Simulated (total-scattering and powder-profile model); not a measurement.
# When intensities mislead: texture in CoC₂H₄O₆

CoC₂H₄O₆, monoclinic, space group C2/c (No. 15), a = 11.707 Å, b = 5.449 Å, c = 9.648 Å and β = 126.2°. The lines were simulated for Cu Kα₁ and Kα₂ radiation, once for crystallites that point in all directions alike and once for a sample with a preferred orientation. Lines that stand closer than their width are drawn as one, and each pattern is scaled to its own strongest.

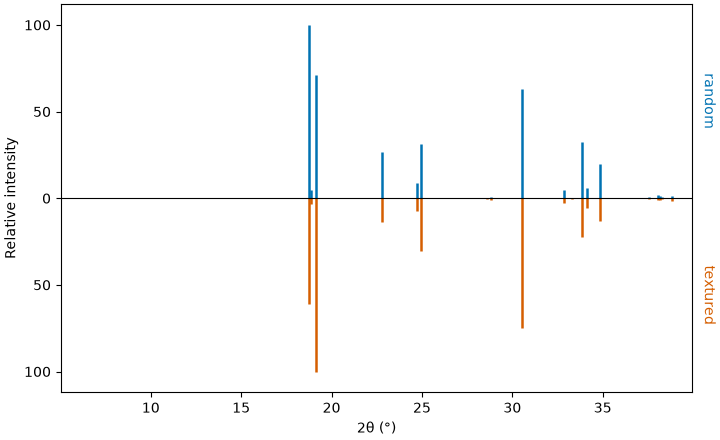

The clearest sign is the peak at 18.8°, (200) and (110): 100 % of the strongest in the random powder, 61 % in the textured one. The texture follows the March–Dollase function with parameter 1.5, over 1: crystallites lie mostly with (111) planes standing on the sample's surface, as needles do, and reflections of planes near to (111) lose. Positions don't change, so such a pattern still fits the lattice but not the intensities that the structure alone would give.
